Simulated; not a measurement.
# Preparing Na2WO4 (Fd-3m) as a host crystal

Aim: the runs on the perfect crystal Na2WO4 (Fd-3m) that a defect calculation needs first.

Main program and level: unnamed code; plane-wave PAW DFT, LDA; relaxation of the host's cell and atoms, in the first sound run; inputs show where later runs differ.

## Step 1: Set-up

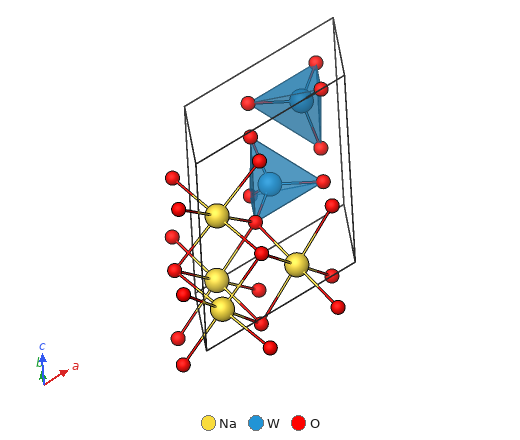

The cell as given, slightly off an axis (sodium yellow, tungsten blue, oxygen red). Some periodic images of atoms are drawn too.

## Step 2: Host cell relaxation

Lattice and positions are set free, within the symmetry that the program keeps.

File cell/input.yaml:

```yaml
crystal:
  lattice:
    - [0.0, 4.5374415, 4.5374415]
    - [4.5374415, 0.0, 4.5374415]
    - [4.5374415, 4.5374415, 0.0]
  atoms:
    - { symbol: Na, position: [0.625, 0.125, 0.125] }
    - { symbol: Na, position: [0.125, 0.625, 0.125] }
    - { symbol: Na, position: [0.125, 0.125, 0.625] }
    - { symbol: Na, position: [0.125, 0.125, 0.125] }
    - { symbol: W, position: [0.75, 0.75, 0.75] }
    - { symbol: W, position: [0.5, 0.5, 0.5] }
    - { symbol: O, position: [0.40765982, 0.86411339, 0.86411339] }
    - { symbol: O, position: [0.86411339, 0.40765982, 0.86411339] }
    - { symbol: O, position: [0.86411339, 0.86411339, 0.40765982] }
    - { symbol: O, position: [0.86411339, 0.86411339, 0.86411339] }
    - { symbol: O, position: [0.84234018, 0.38588661, 0.38588661] }
    - { symbol: O, position: [0.38588661, 0.84234018, 0.38588661] }
    - { symbol: O, position: [0.38588661, 0.38588661, 0.84234018] }
    - { symbol: O, position: [0.38588661, 0.38588661, 0.38588661] }
basis:
  ecutwfc: 420
  xc_grid: 2
hamiltonian:
  xc: lda
kpoints:
  mp_grid: { grid: [5, 5, 5] }
scf:
  occupations: { method: fixed }
  max_iter: 100
relax:
  f_tol: 0.005
  max_steps: 60
  cell: {}
output:
  forces: true
  stress: true
checkpoint:
  write: "../cell.run"
  compress: false
  write_wavefunctions: false
  write_every: 100000
```

Command:

```sh
dft run input.yaml --threads 4 --pin off --max-ram 7536MiB --backend cpu --events-out ev --progress --plain --runs-dir out
```

Numbers of over 12 decimals in the logs are rounded to 6 here.

Output:

```text
[... repeated set-up lines and file paths are left out, and long positions are rounded to six places ...]
Engine: dft, x86_64-unknown-linux-gnu
Pseudopotentials: kind: paw
Pseudopotential: Na, paw, valence charge 9, recommended cutoff 420 eV (normal), Na.paw
Pseudopotential: W, paw, valence charge 14, recommended cutoff 420 eV (normal), W.paw
Pseudopotential: O, paw, valence charge 6, recommended cutoff 420 eV (normal), O.paw
Functional definition: SPW92
  exchange = slater_x
  correlation = pw_c
Crystal: 14 atoms, lattice volume = 186.837 Å³
Basis set: ecut = 420 eV, 3695 PW (Γ), exchange–correlation on 90×90×90 points (8 copies of the dense FFT grid, shifted against one another)
Bands: 70, of which v1, the nominal top of the filled ones, is band 56 counted from 1 (55 counted from 0)
Symmetry: 48 space group operations
Space group: Fd-3m (ITA 227), of the structure as read, at distance tolerance 5.7e-5 Å
k-points: 10 of 125
Non-local potential: Na, projectors of the file, l = 0: 3, l = 1: 2, l = 2: 1
Non-local potential: W, projectors of the file, l = 0: 3, l = 1: 2, l = 2: 2, l = 3: 1
Non-local potential: O, projectors of the file, l = 0: 2, l = 1: 2, l = 2: 1
PAW form: soft (Blöchl's): semilocal exchange-correlation on the pseudo side does not see the compensation charge
PAW frozen core: Na, regenerated for the run's functional, and the local potential with it (the file was generated under x = pbe(κ = 0.804, μ = 0.219515), c = pbe(β = 0.066725))
PAW frozen core: W, regenerated for the run's functional, and the local potential with it (the file was generated under x = pbe(κ = 0.804, μ = 0.219515), c = pbe(β = 0.066725))
PAW frozen core: O, regenerated for the run's functional, and the local potential with it (the file was generated under x = pbe(κ = 0.804, μ = 0.219515), c = pbe(β = 0.066725))
PAW one-centre angular grid: Na, 110 points (default); XC on 64 Gauss nodes
PAW one-centre angular grid: W, 590 points (default); XC on 64 Gauss nodes
PAW one-centre angular grid: O, 110 points (default); XC on 64 Gauss nodes
Initial density: superposition of atomic densities (neutral atoms: chi_scale 0, normalization atom), corrected by the library's trained network
Initial wavefunctions: pseudopotential atomic-orbital guess
Functional: x = slater, c = lda
SCF iter   1: F=—  HF=-30578.292734 eV  |F-HF|=—  |Δ(HF+E_count)|=         —  Δρ=1.84e-2  dr2=6.59e-1  ethr=1.77e-3  ⟨swp⟩=4.5  Hψ=2227  notcnv=0  defer=100
preconditioner: auto → Resta (q_TF=auto, 2.505 Å⁻¹)  ε∞=3.5  [insulator: Δε(μ)=4.709 eV  Ē_g=15.960 eV  n_scr=58 (ndim 8)  ℏωp=25.5 eV  f_vac=0.042  ε∞_Penn≈3.5]
SCF iter   2: F=—  HF=-30578.171878 eV  |F-HF|=—  |Δ(HF+E_count)|=   1.21e-1  Δρ=8.78e-3  dr2=1.41e-1  ethr=5.89e-4  ⟨swp⟩=2.0  Hψ=1094  notcnv=0  defer=98
SCF iter   3: F=—  HF=-30578.142931 eV  |F-HF|=—  |Δ(HF+E_count)|=   2.89e-2  Δρ=2.27e-3  dr2=7.52e-3  ethr=1.25e-4  ⟨swp⟩=2.0  Hψ=954  notcnv=0  defer=86
automatic band count: iteration 3 solves 67 bands in place of 70: the levels show a gap, and the empty bands left out lie too high to hold charge; the band table lists the bands solved (type scf.n_extra_bands for more)
SCF iter   4: F=—  HF=-30578.140458 eV  |F-HF|=—  |Δ(HF+E_count)|=   2.47e-3  Δρ=4.86e-4  dr2=3.22e-4  ethr=6.71e-6  ⟨swp⟩=2.0  Hψ=1103  notcnv=0  defer=89
SCF iter   5: F=—  HF=-30578.140420 eV  |F-HF|=—  |Δ(HF+E_count)|=   3.77e-5  Δρ=7.58e-5  dr2=1.43e-5  ethr=2.88e-7  ⟨swp⟩=2.0  Hψ=955  notcnv=0  defer=83
SCF iter   6: F=—  HF=-30578.140610 eV  |F-HF|=—  |Δ(HF+E_count)|=   1.89e-4  Δρ=2.79e-5  dr2=9.25e-7  ethr=1.28e-8  ⟨swp⟩=2.0  Hψ=1104  notcnv=0  defer=28
SCF iter   7: F=-30578.140610 eV  HF=-30578.140610 eV  |F-HF|=1.64e-8  |Δ(HF+E_count)|=   5.26e-7  Δρ=4.98e-6  dr2=3.80e-8  ethr=8.93e-11  ⟨swp⟩=5.0  Hψ=2196  notcnv=0
SCF 1 converged in 7 iterations: F = -30578.140610 eV  dr2 = 3.80e-8
  greatest PAW one-centre occupation: 1.000 electrons in one spin orbital (limit 2), on the W atom at site 5 (counted from 0), in its partial waves of l = 0
relax step   1: F+E_penalty+E_count = -30578.14061035 eV  Δ(F+E_penalty+E_count) = +0.000e0 eV  max|allowed force component| = 3.298e-1 eV/Å  Δτ_max = 0.0000 Å  P = -4.854 GPa  Ω = 186.837 Å³  (7 SCF iters, dr2 threshold 1.00e-7 eV, accepted)
[... the SCF cycles and remarks between the steps are left out from here to the last step ...]
relax step   2: F+E_penalty+E_count = -30578.25443808 eV  Δ(F+E_penalty+E_count) = -1.138e-1 eV  max|allowed force component| = 7.703e-2 eV/Å  Δτ_max = 0.0006 Å  P = -0.574 GPa  Ω = 181.534 Å³  energy of the carried Pulay correction = +2.332e-2 eV  (6 SCF iters, dr2 threshold 1.40e-6 eV, accepted)
relax step   3: F+E_penalty+E_count = -30578.27717975 eV  Δ(F+E_penalty+E_count) = -2.274e-2 eV  max|allowed force component| = 1.149e-2 eV/Å  Δτ_max = 0.0099 Å  P = +0.072 GPa  Ω = 178.793 Å³  energy of the carried Pulay correction = +3.563e-2 eV  (6 SCF iters, dr2 threshold 8.23e-7 eV, accepted)
relax step   4: F+E_penalty+E_count = -30578.27719159 eV  Δ(F+E_penalty+E_count) = -1.185e-5 eV  max|allowed force component| = 1.968e-4 eV/Å  Δτ_max = 0.0004 Å  P = -0.002 GPa  Ω = 178.797 Å³  energy of the carried Pulay correction = +3.561e-2 eV  (5 SCF iters, dr2 threshold 1.30e-8 eV, accepted)
relax step   5: F+E_penalty+E_count = -30578.24848319 eV  Δ(F+E_penalty+E_count) = +2.871e-2 eV  max|allowed force component| = 3.962e-4 eV/Å  Δτ_max = 0.0000 Å  P = -0.267 GPa  Ω = 178.797 Å³  stress off target by 2.67e-1 GPa  SCF on the basis re-selected at this cell (its energy is not comparable with the rows above)  (6 SCF iters)
relax step   6: F+E_penalty+E_count = -30578.25193951 eV  Δ(F+E_penalty+E_count) = -3.456e-3 eV  max|allowed force component| = 1.482e-4 eV/Å  Δτ_max = 0.0018 Å  P = -0.007 GPa  Ω = 178.151 Å³  energy of the carried Pulay correction = +2.905e-3 eV  (6 SCF iters, dr2 threshold 1.78e-7 eV, accepted)
iter 1 solved again at ethr=1.55e-7 eV; its pass at ethr=3.10e-3 eV (dr2=1.73e-4 eV) is discarded
SCF iter   1: F=—  HF=-30578.247389 eV  |F-HF|=—  |Δ(HF+E_count)|=         —  Δρ=5.21e-5  dr2=7.70e-7  ethr=1.55e-7  ⟨swp⟩=3.3  Hψ=3751  notcnv=0  defer=119
SCF iter   2: F=—  HF=-30578.247563 eV  |F-HF|=—  |Δ(HF+E_count)|=   1.74e-4  Δρ=2.49e-5  dr2=3.29e-7  ethr=6.88e-10  ⟨swp⟩=2.4  Hψ=1136  notcnv=0  defer=98
SCF iter   3: F=—  HF=-30578.247563 eV  |F-HF|=—  |Δ(HF+E_count)|=   1.45e-9  Δρ=1.22e-5  dr2=5.52e-8  ethr=2.94e-10  ⟨swp⟩=2.0  Hψ=844  notcnv=0  defer=99
SCF iter   4: F=—  HF=-30578.247563 eV  |F-HF|=—  |Δ(HF+E_count)|=  7.06e-10  Δρ=1.14e-6  dr2=8.37e-10  ethr=4.93e-11  ⟨swp⟩=2.0  Hψ=907  notcnv=0  defer=98
SCF iter   5: F=-30578.247563 eV  HF=-30578.247563 eV  |F-HF|=7.28e-12  |Δ(HF+E_count)|=  1.09e-11  Δρ=1.45e-7  dr2=3.72e-11  ethr=1.00e-12  ⟨swp⟩=5.0  Hψ=2279  notcnv=0
SCF 7 converged in 5 iterations: F = -30578.247563 eV  dr2 = 3.72e-11
relax step   7: F+E_penalty+E_count = -30578.24756297 eV  Δ(F+E_penalty+E_count) = +4.377e-3 eV  max|allowed force component| = 1.100e-4 eV/Å  Δτ_max = 0.0000 Å  P = -0.022 GPa  Ω = 178.151 Å³  stress off target by 2.24e-2 GPa  SCF on the basis re-selected at this cell (its energy is not comparable with the rows above)  (5 SCF iters)
basis re-selected at this cell: Δ(F+E_penalty+E_count) = +4.377e-3 eV, ΔP = -0.015 GPa vs the last step (what re-selecting the basis moved, of the pressure what is left beyond the Pulay correction that the steps carried, after the strain that the cell walked [...]
SCF converged after 5 iterations
Free energy (F): -30578.247563 eV
Harris-Foulkes:  -30578.247563 eV  (|F-HF|=7.28e-12)
Internal energy: -30578.247563 eV  (E = F + TS)
E sigma→0 (E₀):  -30578.247563 eV
Fermi energy:    4.678070 eV
--- Per-component energies (eV) ---
  E_band       = -1405.357872
  E_kinetic    = 2773.683474
  E_local      = -9740.351691  (includes V_loc(G=0)·N_el)
  E_nonlocal   = 878.517019
  E_hartree    = 3406.850290
  E_xc         = -1259.157295
  E_vxc        = -1417.435125  (∫ρ·V_xc dr)
  E_paw        = -18773.839293  (= ΣΔE_a)
  E_vpaw       = -713.492359  (= ΣTr[D̂ρ^β])
  E_aug_tail   = 0.020202  (compensation charges beyond the density's cutoff)
  E_ewald      = -7865.875506
  E_core_change = 1.905238  (= ΣΔE_core)
  E_smearing   = -0.000000  (= −TS)
  E_closure    = -0.000000  (closes the sum)
  Σ components = -30578.247563   (vs F -30578.247563, Δ=0.00e0)
--- Forces (eV/Å), atoms counted from 1 ---
  atom   1  Na     0.00000000    -0.00000000     0.00000000
  atom   2  Na     0.00000000    -0.00000000    -0.00000000
  atom   3  Na     0.00000000    -0.00000000     0.00000000
  atom   4  Na     0.00000000    -0.00000000    -0.00000000
  atom   5  W      0.00000000    -0.00000000    -0.00000000
  atom   6  W     -0.00000000     0.00000000     0.00000000
  atom   7  O      0.00011002    -0.00011002    -0.00011002
  atom   8  O     -0.00011002     0.00011002    -0.00011002
  atom   9  O     -0.00011002    -0.00011002     0.00011002
  atom  10  O      0.00011002     0.00011002     0.00011002
  atom  11  O     -0.00011002     0.00011002     0.00011002
  atom  12  O      0.00011002    -0.00011002     0.00011002
  atom  13  O      0.00011002     0.00011002    -0.00011002
  atom  14  O     -0.00011002    -0.00011002    -0.00011002
  max |Σ_I F_I| component: 9.54e-18 eV/Å
--- Stress (GPa, compression-positive) ---
       -0.022371      -0.000000      -0.000000
       -0.000000      -0.022371       0.000000
       -0.000000       0.000000      -0.022371
  P = ⅓ Tr σ = -0.0224 GPa (-0.224 kbar)
--- Relaxed structure (5 steps of the walk, 5 accepted, 2 SCFs on fresh bases) ---
  F+E_penalty+E_count = -30578.24756297 eV   max|allowed force component| = 1.100e-4 eV/Å   (the final SCF, on the basis selected at the relaxed cell)
  cell:  # Å, volume = 178.1512 Å³
    - [0, 4.466009273039, 4.466009273039]
    - [4.466009273039, 0, 4.466009273039]
    - [4.466009273039, 4.466009273039, 0]
  atoms:
    - { symbol: Na, position: [0.625000, 0.125, 0.125] }
    - { symbol: Na, position: [0.125, 0.625000, 0.125] }
    - { symbol: Na, position: [0.125000, 0.125000, 0.625000] }
    - { symbol: Na, position: [0.125000, 0.125000, 0.125000] }
    - { symbol: W, position: [0.750000, 0.750000, 0.750000] }
    - { symbol: W, position: [0.500000, 0.500000, 0.500000] }
    - { symbol: O, position: [0.405242, 0.864919, 0.864919] }
    - { symbol: O, position: [0.864919, 0.405242, 0.864919] }
    - { symbol: O, position: [0.864919, 0.864919, 0.405242] }
    - { symbol: O, position: [0.864919, 0.864919, 0.864919] }
    - { symbol: O, position: [0.844758, 0.385081, 0.385081] }
    - { symbol: O, position: [0.385081, 0.844758, 0.385081] }
    - { symbol: O, position: [0.385081, 0.385081, 0.844758] }
    - { symbol: O, position: [0.385081, 0.385081, 0.385081] }
```

Elapsed: 10 s, on 4 threads of Intel Xeon Platinum 8488C (Sapphire Rapids), shared host; peak memory 0.69 GiB; 35 s of CPU time.

Relaxation path:

| step | energy less that of the first step (eV) | largest force component (eV/Å) | pressure (GPa) | volume (Å³) |
| --- | --- | --- | --- | --- |
| 1 | 0.0000 | 0.3298 | -4.85 | 186.84 |
| 2 | -0.1138 | 0.0770 | -0.57 | 181.53 |
| 3 | -0.1366 | 0.0115 | 0.07 | 178.79 |
| 4 | -0.1366 | 0.0002 | 0.00 | 178.80 |
| 5 | -0.1079 | 0.0004 | -0.27 | 178.80 |
| 6 | -0.1113 | 0.0001 | -0.01 | 178.15 |
| 7* | -0.1070 | 0.0001 | -0.02 | 178.15 |

Relaxation steps marked * repeat the geometry before them on a plane-wave basis chosen anew for their cell, so energy and pressure can jump there. The log counts 2 steps on a newly chosen plane-wave basis, not all of them marked here; energy and pressure can jump at such steps.

The run keeps the 48 symmetry operations that it works with, so distortions that break them were not tested.

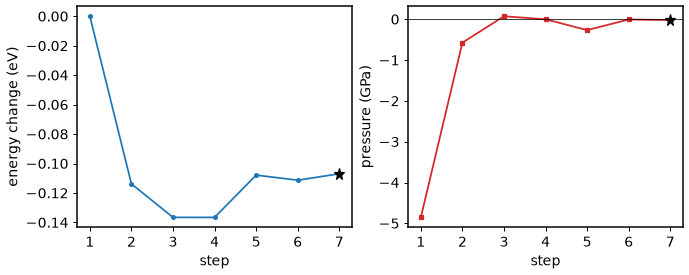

Energy and pressure along the relaxation. Stars mark steps on a basis chosen anew.

| conventional cell, symmetrised | before | after | change |
| --- | --- | --- | --- |
| a (Å) | 9.075 | 8.932 | -1.6 % |
| b (Å) | 9.075 | 8.932 | -1.6 % |
| c (Å) | 9.075 | 8.932 | -1.6 % |
| volume (Å³/atom) | 13.35 | 12.73 | -4.6 % |

The atoms that moved most (Å, as changes of fractional coordinates times the final cell):

| atom | dx | dy | dz | length |
| --- | --- | --- | --- | --- |
| O14 | -0.007 | -0.007 | -0.007 | 0.012 |
| O10 | 0.007 | 0.007 | 0.007 | 0.012 |
| O7 | 0.007 | -0.007 | -0.007 | 0.012 |
| O8 | -0.007 | 0.007 | -0.007 | 0.012 |
| O9 | -0.007 | -0.007 | 0.007 | 0.012 |
| O11 | -0.007 | 0.007 | 0.007 | 0.012 |
| O13 | 0.007 | 0.007 | -0.007 | 0.012 |
| O12 | 0.007 | -0.007 | 0.007 | 0.012 |

Numbers from this step:

```
pressure : -0.02237 GPa
```

The relaxation ends with a largest force component of 1.1e-4 eV/Å and a pressure of -0.02 GPa.

## Step 3: Primitive cell on a dense mesh

A dense mesh gives the host's converged energy, against which the supercell's sampling is tested.

This step: plane-wave PAW DFT, LDA; single point of the host's primitive cell on a dense mesh.

File dense/input.yaml:

```yaml
crystal:
  lattice:
    - [0.0, 4.466009273, 4.466009273]
    - [4.466009273, 0.0, 4.466009273]
    - [4.466009273, 4.466009273, 0.0]
  atoms:
    - { symbol: Na, position: [0.625, 0.125, 0.125] }
    - { symbol: Na, position: [0.125, 0.625, 0.125] }
    - { symbol: Na, position: [0.125, 0.125, 0.625] }
    - { symbol: Na, position: [0.125, 0.125, 0.125] }
    - { symbol: W, position: [0.75, 0.75, 0.75] }
    - { symbol: W, position: [0.5, 0.5, 0.5] }
    - { symbol: O, position: [0.4052423771, 0.8649192076, 0.8649192076] }
    - { symbol: O, position: [0.8649192076, 0.4052423771, 0.8649192076] }
    - { symbol: O, position: [0.8649192076, 0.8649192076, 0.4052423771] }
    - { symbol: O, position: [0.8649192076, 0.8649192076, 0.8649192076] }
    - { symbol: O, position: [0.8447576229, 0.3850807924, 0.3850807924] }
    - { symbol: O, position: [0.3850807924, 0.8447576229, 0.3850807924] }
    - { symbol: O, position: [0.3850807924, 0.3850807924, 0.8447576229] }
    - { symbol: O, position: [0.3850807924, 0.3850807924, 0.3850807924] }
basis:
  ecutwfc: 420
  xc_grid: 2
hamiltonian:
  xc: lda
kpoints:
  mp_grid: { grid: [5, 5, 5] }
scf:
  occupations: { method: fermi_dirac, width: 0.01 }
  max_iter: 80
```

Output:

```text
[...]
Crystal: 14 atoms, lattice volume = 178.151 Å³
Basis set: ecut = 420 eV, 3479 PW (Γ), exchange–correlation on 90×90×90 points (8 copies of the dense FFT grid, shifted against one another)
Bands: 70, of which v1, the nominal top of the filled ones, is band 56 counted from 1 (55 counted from 0)
Symmetry: 48 space group operations
[...]
k-points: 10 of 125
[...]
SCF iter   1: F=—  HF=-30578.402329 eV  |F-HF|=—  |Δ(HF+E_count)|=         —  Δρ=1.90e-2  dr2=6.61e-1  ethr=1.77e-3  ⟨swp⟩=6.5  Hψ=2544  notcnv=0  defer=10
[...]
SCF iter   7: F=-30578.247563 eV  HF=-30578.247563 eV  |F-HF|=1.07e-8  |Δ(HF+E_count)|=   5.51e-7  Δρ=5.06e-6  dr2=3.53e-8  ethr=1.59e-10  ⟨swp⟩=3.0  Hψ=1310  notcnv=0
SCF 1 converged in 7 iterations: F = -30578.247563 eV  dr2 = 3.53e-8
[...]
SCF converged after 7 iterations
Free energy (F): -30578.247563 eV
[...]
Internal energy: -30578.247563 eV  (E = F + TS)
E sigma→0 (E₀):  -30578.247563 eV
Fermi energy:    7.239537 eV
[...]
```

It took 1.3 s on 4 threads; peak memory 0.65 GiB.

In the SCF lines HF is the Harris–Foulkes energy and dr2 the Hartree energy of the density residual, in eV; the loop may stop once dr2 is under the threshold and the program's other checks hold. Hψ counts applications of the Hamiltonian.

(Part 1 of 3 ends here.)

[Logs are printed without paths, hosts, clocks, repeated set-up lines and the standing remarks that a program may print on its own settings, such as how far it seeks lower states.]

[Hosts, paths, dates, database ids (printed as entryN), source tags and the programs' standing remarks are cut or masked in the printed files.]

[Runs of the host that timed out are not shown.]

[For some hosts the program warned that the k-mesh of the response run may be too coarse for force constants and the static dielectric constant; such warnings are not always shown.]
